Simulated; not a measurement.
## MnS (Rambergite) in P6_3mc, not its usual structure: which magnetic order is lowest

Wanted: the moments of MnS (Rambergite) in P6_3mc, not its usual structure and the energy of each order that was tried.

Method: PBEsol with U = 4 eV on Mn d; plane-wave spin-polarised DFT, collinear, PAW, self-consistent single point; PAW set soft_1.

The database entry behind the starting cell differs from later determinations by our own check (about 0.3 % short against later determinations), so it need not match the best structure at ambient conditions.

## (1) The starting structure

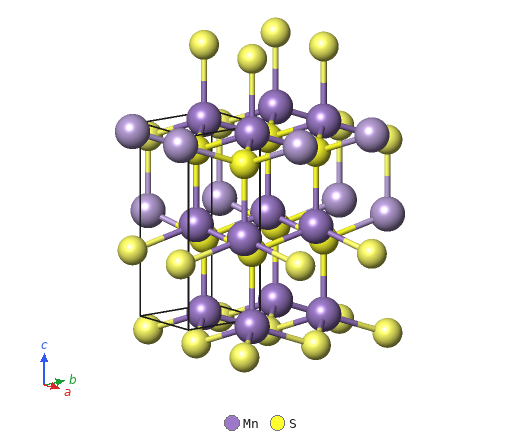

The starting structure, seen slightly off an axis (manganese light purple, sulfur yellow). 2×2×1 cells are drawn. Some periodic images of atoms are drawn too.

## (2) Start 1: ferro ++

The density is converged from the given moments; the state reached depends on that start.

All moments start parallel, the simplest order.

input.yaml

```yaml
crystal:
  lattice:
    - [3.976, 0.0, 0.0]
    - [-1.988, 3.4433170054, 0.0]
    - [0.0, 0.0, 6.432]
  atoms:
    - { symbol: Mn, position: [0.3333333333, 0.6666666667, 0.0], spin: 4.5 }
    - { symbol: Mn, position: [0.6666666667, 0.3333333333, 0.5], spin: 4.5 }
    - { symbol: S, position: [0.3333333333, 0.6666666667, 0.385] }
    - { symbol: S, position: [0.6666666667, 0.3333333333, 0.885] }
magnetization:
  spin_polarized: true
kpoints:
  mp_grid: { grid: [8, 8, 4] }
hamiltonian:
  xc: pbesol
  hubbard:
    sites: [{ species: Mn, l: d, u_eff: 4.0 }]
    projectors: ortho-atomic
  pseudopotentials: { kind: paw, paw: { folder: soft_1 }, xc_functional: pbe }
scf:
  occupations: { method: fermi_dirac, width: 0.05 }
checkpoint:
  write: ground.run
  compress: false
  write_wavefunctions: false
  write_every: 100000
```

Command:

```bash
$ dft run input.yaml --threads 4 --pin off --max-ram 8192MiB --backend cpu --events-out ev --progress --plain --runs-dir out
```

Planned after this: start 2: antiferro +−; order 3, typed as antiferro q=(0,0,1/2) +−+−; run 4 (antiferro q=(0,1/2,1/2) +−+−); run 5 (antiferro q=(0,1/2,0) +−+−); order 6, typed as antiferro +−; order 7, typed as antiferro q=(0,0,1/2) +−+−; order 8, typed as ferro ++; the states side by side; against a Heisenberg model. Settings of the main run: cutoff 420 eV, 8×8×4 k-mesh, Fermi-Dirac occupations, smearing width 0.05 eV, start orbitals atoms, PAW set soft 1.

In doubt: warnings of the run leave room for a lower electronic state (in some of the runs), so energies may not be the lowest and differences between runs may mislead; couplings from runs with rigid moments are approximate, which bears on exchange couplings and what follows from them.

What does the calculation give for the largest site moment in that state and next state?

Of the runs that finished, the antiferromagnetic state from the start «antiferro q=(0,1/2,1/2) +−+−» lies lowest, with moments up to 4.27 μB, 9.6 meV a magnetic atom below the next, another antiferromagnetic state. The moments on Mn change by no more than 2 % between the orders, so they keep their size. A coupling run on the lowest state with moments reads a negative rotation (-37 meV a cell at q = (0.25, -0.38, 0.25) of its cell, a point of a coarse mesh), so another order, collinear or not, may lie lower; for orders in the ranking the self-consistent energies outweigh this reading.

- lowest state found: antiferromagnetic (started as antiferro q=(0,1/2,1/2) +−+−)
- largest site moment in that state: 4.27 μB
- net moment a cell in that state: 0 μB
- next state: antiferromagnetic, 9.61 meV a magnetic atom higher

The couplings rank the orders as the self-consistent runs do; the largest miss is 0.958 meV, on an order at 9.61 meV.

Measured cost of this study's runs, whether or not they are used above (PBEsol+U, spin-polarised, MnS, cutoff 420 eV), all on 4 threads of AMD EPYC 9R14 (Zen 4), shared host:

| run | atoms | k-mesh | runs | wall time |
| --- | --- | --- | --- | --- |
| SCF | 4 | 8×8×4 | 4 | 2.7 to 8 s each |
| SCF | 8 | 8×8×2 | 2 | 4.4 to 8.1 s each |
| SCF | 8 | 8×8×8 | 1 | 43 s |
| SCF | 8 | 8×4×4 | 1 | 15 s |
| SCF, exchange couplings and bands, from a saved state | 8 | 8×8×8 | 1 | 4.9 min |

Each time is that of one step. Some steps read the files of earlier runs, which need not all be listed here.

[Logs and program files are shortened in this print: banners, set-up blocks, solver, clock and traceback lines can be left out without a mark of their own.]

[Logs are printed without paths, hosts, clocks, repeated set-up lines and the standing remarks that a program may print on its own settings, such as how far it seeks lower states.]

[Hosts, paths, dates, database ids (printed as entryN), source tags and the programs' standing remarks are cut or masked in the printed files.]

[Where a cell is said to come from a database of computed structures, the database is the Materials Project.]
